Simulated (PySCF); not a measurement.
**Energy and gradient calculation of C3H5Cl**

C3H5Cl, computed with B3LYP/6-31G*, RKS (PySCF 2.14.0).

The geometry comes from this level: PBE0-D4/def2-TZVP. Figures and captions count atoms from 1; the log counts them from 0 in places.

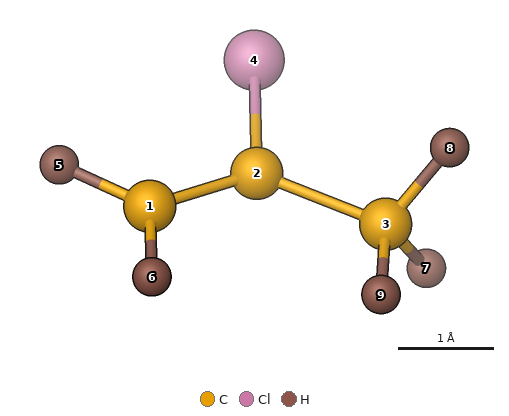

**Figure 1.** The structure (ball-and-stick view, seen at a tilt; atoms are numbered from 1 in the order of the input). Bond lengths as drawn: C–C 1.32 to 1.49 Å, C–Cl 1.74 Å and C–H 1.08 to 1.09 Å.

### Input file (input.py)
```python
import pyscf.grad
from pyscf import gto, dft

molecule = gto.M(
    atom='''
C   -0.231310   1.302260  -0.474160
C   -0.190530  -0.019610  -0.427330
C    0.323140  -0.847030   0.695450
Cl  -0.777200  -0.951810  -1.773520
H   -0.621600   1.834610  -1.330690
H    0.135450   1.878140   0.367040
H   -0.459760  -1.507750   1.076110
H    1.148070  -1.480680   0.360190
H    0.673750  -0.208140   1.506920
''',
    charge=0,
    spin=0,
    max_memory=1860,
    verbose=4,
    basis='6-31g*',
)

ks = dft.RKS(molecule, xc='b3lyp')
ks.grids.level = 5
ks.conv_tol = 1e-10
ks.kernel()
if not ks.converged:
    ks = ks.newton().run(ks.mo_coeff, ks.mo_occ)

e_tot = ks.e_tot
print('E(%s) = %.9f' % ('B3LYP', e_tot))
grad = ks.Gradients().kernel()
ks.analyze()
```

Run as:
```bash
OMP_NUM_THREADS=1 python input.py
```

### The program's output
```
PySCF version 2.14.0

[INPUT] num. atoms = 9
[INPUT] num. electrons = 40
[INPUT] charge = 0
[INPUT] spin (= nelec alpha-beta = 2S) = 0
[INPUT] symmetry False subgroup None
[INPUT] Mole.unit = angstrom
[INPUT] Symbol           X                Y                Z      unit          X                Y                Z       unit  Magmom
[INPUT]  1 C     -0.231310000000   1.302260000000  -0.474160000000 AA   -0.437112549873   2.460914742976  -0.896032539224 Bohr   0.0
[INPUT]  2 C     -0.190530000000  -0.019610000000  -0.427330000000 AA   -0.360049518513  -0.037057529303  -0.807536664810 Bohr   0.0
[INPUT]  3 C      0.323140000000  -0.847030000000   0.695450000000 AA    0.610646099892  -1.600654719290   1.314210033329 Bohr   0.0
[INPUT]  4 Cl    -0.777200000000  -0.951810000000  -1.773520000000 AA   -1.468695144012  -1.798660222622  -3.351467076439 Bohr   0.0
[INPUT]  5 H     -0.621600000000   1.834610000000  -1.330690000000 AA   -1.174653759030   3.466910445388  -2.514639656697 Bohr   0.0
[INPUT]  6 H      0.135450000000   1.878140000000   0.367040000000 AA    0.255963403572   3.549170223591   0.693605076760 Bohr   0.0
[INPUT]  7 H     -0.459760000000  -1.507750000000   1.076110000000 AA   -0.868820483030  -2.849234564313   2.033553179906 Bohr   0.0
[INPUT]  8 H      1.148070000000  -1.480680000000   0.360190000000 AA    2.169537871829  -2.798079678121   0.680660452807 Bohr   0.0
[INPUT]  9 H      0.673750000000  -0.208140000000   1.506920000000 AA    1.273202976426  -0.393327595567   2.847666091630 Bohr   0.0

nuclear repulsion = 149.77238149479
number of shells = 36
number of NR pGTOs = 152
number of NR cGTOs = 70
basis = 6-31g*
ecp = {}

******** <class 'pyscf.dft.rks.RKS'> ********
method = RKS
initial guess = minao
damping factor = 0
level_shift factor = 0
DIIS = <class 'pyscf.scf.diis.CDIIS'>
diis_start_cycle = 1
diis_space = 8
diis_damp = 0
SCF conv_tol = 1e-10
SCF conv_tol_grad = None
SCF max_cycles = 50
direct_scf = True
direct_scf_tol = 1e-13
XC library pyscf.dft.libxc version 7.0.0
    S. Lehtola, C. Steigemann, M. J.T. Oliveira, and M. A.L. Marques.,  SoftwareX 7, 1–5 (2018)
XC functionals = b3lyp
    P. J. Stephens, F. J. Devlin, C. F. Chabalowski, and M. J. Frisch.,  J. Phys. Chem. 98, 11623 (1994)
radial grids:
    Treutler-Ahlrichs [JCP 102, 346 (1995); DOI:10.1063/1.469408] (M4) radial grids

becke partition: Becke, JCP 88, 2547 (1988); DOI:10.1063/1.454033
pruning grids: <function nwchem_prune>
grids dens level: 5
symmetrized grids: False
atomic radii adjust function: <function treutler_atomic_radii_adjust>
small_rho_cutoff = 0
Set gradient conv threshold to 1e-05
Initial guess from minao.
tot grids = 289688
init E= -577.803502882771
  HOMO = -0.289877367916676  LUMO = -0.0586282934491069  gap/eV = 6.29261
cycle= 1 E= -577.46356930728  delta_E= 0.34  |g|= 0.37  |ddm|= 2.74
  HOMO = -0.213041157500872  LUMO = 0.04209081769796  gap/eV = 6.94249
cycle= 2 E= -577.44870329442  delta_E= 0.0149  |g|= 0.448  |ddm|= 0.743
  HOMO = -0.245319545490736  LUMO = 0.0148621086116303  gap/eV = 7.07990
cycle= 3 E= -577.497573068416  delta_E= -0.0489  |g|= 0.104  |ddm|= 0.422
  HOMO = -0.252149816633171  LUMO = 0.00828657248050435  gap/eV = 7.08684
cycle= 4 E= -577.500534984805  delta_E= -0.00296  |g|= 0.0182  |ddm|= 0.118
  HOMO = -0.252033059338922  LUMO = 0.00962565448777086  gap/eV = 7.12010
cycle= 5 E= -577.500607511076  delta_E= -7.25e-05  |g|= 0.00662  |ddm|= 0.0252
  HOMO = -0.251780963026627  LUMO = 0.00956146853657192  gap/eV = 7.11149
cycle= 6 E= -577.500620100811  delta_E= -1.26e-05  |g|= 0.00111  |ddm|= 0.0102
  HOMO = -0.251751696078327  LUMO = 0.00964052715027464  gap/eV = 7.11284
cycle= 7 E= -577.500620393875  delta_E= -2.93e-07  |g|= 0.000321  |ddm|= 0.00139
  HOMO = -0.251793650394173  LUMO = 0.00958856313248324  gap/eV = 7.11257
cycle= 8 E= -577.500620420721  delta_E= -2.68e-08  |g|= 8.94e-05  |ddm|= 0.000435
  HOMO = -0.25178368398089  LUMO = 0.00959927984301689  gap/eV = 7.11259
cycle= 9 E= -577.500620422776  delta_E= -2.05e-09  |g|= 1.45e-05  |ddm|= 0.000121
  HOMO = -0.251783885771571  LUMO = 0.00959912373562322  gap/eV = 7.11259
cycle= 10 E= -577.500620422824  delta_E= -4.83e-11  |g|= 2.8e-06  |ddm|= 1.7e-05
  HOMO = -0.251783926426652  LUMO = 0.00959916250492832  gap/eV = 7.11260
```

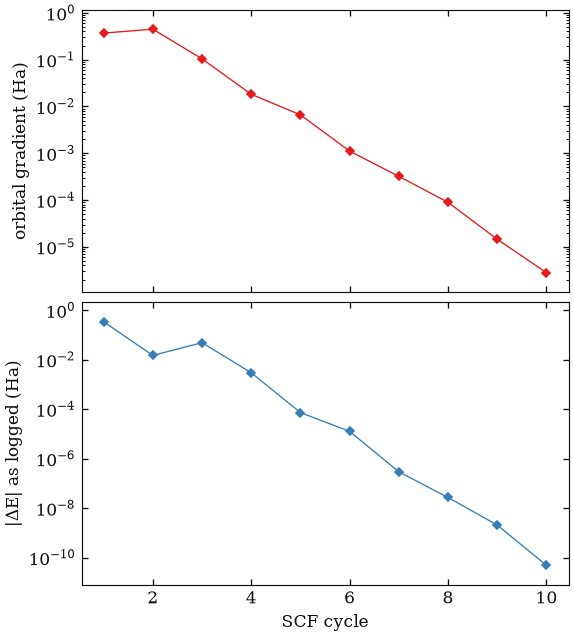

**Figure 2.** Convergence of the self-consistent field: orbital gradient and size of the energy change against the SCF cycle. The residual falls almost steadily, with no more than small rises.

```
Extra cycle  E= -577.500620422822  delta_E= 2.16e-12  |g|= 4.74e-06  |ddm|= 7.32e-06
converged SCF energy = -577.500620422822
E(B3LYP) = -577.500620423

******** <class 'pyscf.grad.rks.Gradients'> for <class 'pyscf.dft.rks.RKS'> ********
unit = Eh/Bohr
grid_response = False
--------------- RKS gradients ---------------
         x                y                z
0 C     0.0001804753    -0.0082092083     0.0001093332
1 C    -0.0018615468    -0.0008982863    -0.0042302385
2 C    -0.0016155904     0.0026847128    -0.0034919291
3 Cl     0.0049915070     0.0077746425     0.0114606064
4 H     0.0004750966    -0.0019590116     0.0010092189
5 H    -0.0004043806    -0.0018091398    -0.0009759349
6 H     0.0012398339     0.0016372784    -0.0016224143
7 H    -0.0020762028     0.0015988461    -0.0001507505
8 H    -0.0009297802    -0.0008194339    -0.0021081395
----------------------------------------------
**** SCF Summaries ****
Total Energy =                        -577.500620422822180
Nuclear Repulsion Energy =             149.772381494790352
One-electron Energy =                -1089.469118895761767
Two-electron Energy =                  362.196116978149234
Two-electron Coulomb Energy =          408.629113152004550
DFT Exchange-Correlation Energy =      -46.432996173855344
HOMO-LUMO gap [eV] =                     7.112596132017231
**** MO energy ****
MO #1   energy= -101.522551180117  occ= 2
MO #2   energy= -10.2456015695821  occ= 2
MO #3   energy= -10.1889045800619  occ= 2
MO #4   energy= -10.1818845890563  occ= 2
MO #5   energy= -9.45562111753105  occ= 2
MO #6   energy= -7.21842879974701  occ= 2
MO #7   energy= -7.20922515882705  occ= 2
MO #8   energy= -7.20873364166563  occ= 2
MO #9   energy= -0.879803981410922 occ= 2
MO #10  energy= -0.764456521754437 occ= 2
MO #11  energy= -0.706660427413183 occ= 2
MO #12  energy= -0.546890954071469 occ= 2
MO #13  energy= -0.477770374420474 occ= 2
MO #14  energy= -0.454151760797015 occ= 2
MO #15  energy= -0.436586155274532 occ= 2
MO #16  energy= -0.393059300048277 occ= 2
MO #17  energy= -0.375447634654169 occ= 2
MO #18  energy= -0.344481703716737 occ= 2
MO #19  energy= -0.307036119673953 occ= 2
MO #20  energy= -0.251783926426652 occ= 2
MO #21  energy= 0.00959916250492832 occ= 0
MO #22  energy= 0.0447831095038191 occ= 0
MO #23  energy= 0.104525305479371  occ= 0
MO #24  energy= 0.141561149199616  occ= 0
MO #25  energy= 0.163944369313829  occ= 0
MO #26  energy= 0.169974564532336  occ= 0
MO #27  energy= 0.174226077572593  occ= 0
MO #28  energy= 0.263422807412324  occ= 0
MO #29  energy= 0.32068597639076   occ= 0
MO #30  energy= 0.383746023750232  occ= 0
MO #31  energy= 0.430858848024551  occ= 0
MO #32  energy= 0.45333401915731   occ= 0
MO #33  energy= 0.483503741610928  occ= 0
MO #34  energy= 0.497113112547825  occ= 0
MO #35  energy= 0.517682935311245  occ= 0
MO #36  energy= 0.531475032882816  occ= 0
MO #37  energy= 0.617078220326965  occ= 0
MO #38  energy= 0.645012732284051  occ= 0
MO #39  energy= 0.668555484212081  occ= 0
MO #40  energy= 0.694537288592699  occ= 0
MO #41  energy= 0.727306799076856  occ= 0
MO #42  energy= 0.836353967099978  occ= 0
MO #43  energy= 0.850529230861872  occ= 0
MO #44  energy= 0.858237267014711  occ= 0
MO #45  energy= 0.872739600382069  occ= 0
MO #46  energy= 0.879889016958904  occ= 0
MO #47  energy= 0.902010552419457  occ= 0
MO #48  energy= 0.926071138484067  occ= 0
MO #49  energy= 0.937279400188511  occ= 0
MO #50  energy= 0.959114464563486  occ= 0
MO #51  energy= 1.0740180925834    occ= 0
MO #52  energy= 1.08680598396575   occ= 0
MO #53  energy= 1.17092001199532   occ= 0
MO #54  energy= 1.25340487647238   occ= 0
MO #55  energy= 1.36972067256641   occ= 0
MO #56  energy= 1.44865414385884   occ= 0
MO #57  energy= 1.56006931781142   occ= 0
MO #58  energy= 1.72996905383364   occ= 0
MO #59  energy= 1.81477371031783   occ= 0
MO #60  energy= 1.87997436591207   occ= 0
MO #61  energy= 1.97584416515801   occ= 0
MO #62  energy= 2.01660108914976   occ= 0
MO #63  energy= 2.07504761341773   occ= 0
MO #64  energy= 2.2322576010457    occ= 0
MO #65  energy= 2.30262459985258   occ= 0
MO #66  energy= 2.32775480391432   occ= 0
MO #67  energy= 2.4258109384825    occ= 0
MO #68  energy= 2.44791850853673   occ= 0
MO #69  energy= 2.75334617770159   occ= 0
MO #70  energy= 2.83125976739685   occ= 0
 ** Mulliken pop on meta-lowdin orthogonal AOs  **
 ** Mulliken pop  **
pop of  0 C 1s            1.99988
pop of  0 C 2s            1.00507
pop of  0 C 3s            0.00499
pop of  0 C 2px           1.05887
pop of  0 C 2py           1.05816
pop of  0 C 2pz           1.10441
pop of  0 C 3px           0.00259
pop of  0 C 3py           0.00994
pop of  0 C 3pz           0.00521
pop of  0 C 3dxy          0.00086
pop of  0 C 3dyz          0.00148
pop of  0 C 3dz^2         0.00138
pop of  0 C 3dxz          0.00114
pop of  0 C 3dx2-y2       0.00160
pop of  1 C 1s            1.99988
pop of  1 C 2s            0.98131
pop of  1 C 3s            0.00547
pop of  1 C 2px           1.00301
pop of  1 C 2py           1.02976
pop of  1 C 2pz           0.91486
pop of  1 C 3px           0.00201
pop of  1 C 3py           0.00840
pop of  1 C 3pz           0.00523
pop of  1 C 3dxy          0.00137
pop of  1 C 3dyz          0.00200
pop of  1 C 3dz^2         0.00164
pop of  1 C 3dxz          0.00126
pop of  1 C 3dx2-y2       0.00178
pop of  2 C 1s            1.99987
pop of  2 C 2s            1.00931
pop of  2 C 3s            0.00271
pop of  2 C 2px           1.11223
pop of  2 C 2py           1.09968
pop of  2 C 2pz           1.05642
pop of  2 C 3px           0.00385
pop of  2 C 3py           0.00449
pop of  2 C 3pz           0.00507
pop of  2 C 3dxy          0.00211
pop of  2 C 3dyz          0.00197
pop of  2 C 3dz^2         0.00070
pop of  2 C 3dxz          0.00116
pop of  2 C 3dx2-y2       0.00034
pop of  3 Cl 1s           2.00000
pop of  3 Cl 2s           1.99986
pop of  3 Cl 3s           1.86879
pop of  3 Cl 4s           0.00513
pop of  3 Cl 2px          1.99995
pop of  3 Cl 2py          1.99994
pop of  3 Cl 2pz          1.99992
pop of  3 Cl 3px          1.86252
pop of  3 Cl 3py          1.77157
pop of  3 Cl 3pz          1.54717
pop of  3 Cl 4px          0.00186
pop of  3 Cl 4py          0.00406
pop of  3 Cl 4pz          0.00601
pop of  3 Cl 3dxy         0.00165
pop of  3 Cl 3dyz         0.00460
pop of  3 Cl 3dz^2        0.00254
pop of  3 Cl 3dxz         0.00258
pop of  3 Cl 3dx2-y2      0.00070
pop of  4 H 1s            0.86761
pop of  4 H 2s            0.00903
pop of  5 H 1s            0.87395
pop of  5 H 2s            0.00828
pop of  6 H 1s            0.87303
pop of  6 H 2s            0.00799
pop of  7 H 1s            0.87303
pop of  7 H 2s            0.00799
pop of  8 H 1s            0.87918
pop of  8 H 2s            0.00759
 ** Mulliken atomic charges  **
charge of    0C =     -0.25557
charge of    1C =      0.04202
charge of    2C =     -0.29991
charge of    3Cl =     -0.07884
charge of    4H =      0.12336
charge of    5H =      0.11777
charge of    6H =      0.11898
charge of    7H =      0.11898
charge of    8H =      0.11323
Dipole moment(X, Y, Z, Debye):  0.63530,  0.56609,  1.44211
```

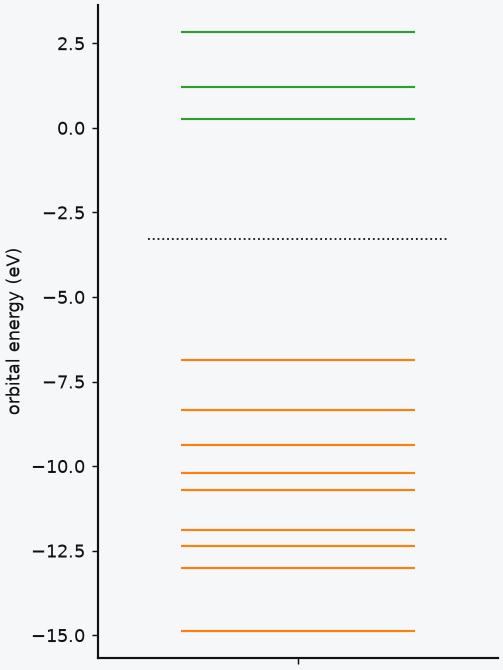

**Figure 3.** Orbital energies near the frontier; the dotted line parts filled from empty levels, and levels within 0.02 eV of each other stand side by side. Highest filled −6.85 eV, lowest empty 0.26 eV, 7.11 eV apart.

### Results in brief

```json
{"quantity": "outcome", "value": "converged"}
{"quantity": "total energy", "value": "−577.500620 hartree"}
{"quantity": "basis functions", "value": "70"}
{"quantity": "largest force", "value": "0.757 eV/Å"}
{"quantity": "HOMO", "value": "−6.85 eV"}
{"quantity": "LUMO", "value": "0.26 eV"}
{"quantity": "dipole moment", "value": "1.67 D"}
{"quantity": "hardware", "value": "1 thread of AMD EPYC (Zen 3), 32 GiB of memory available, shared host"}
{"quantity": "wall time", "value": "29 s"}
{"quantity": "peak memory", "value": "0.69 GiB"}
```
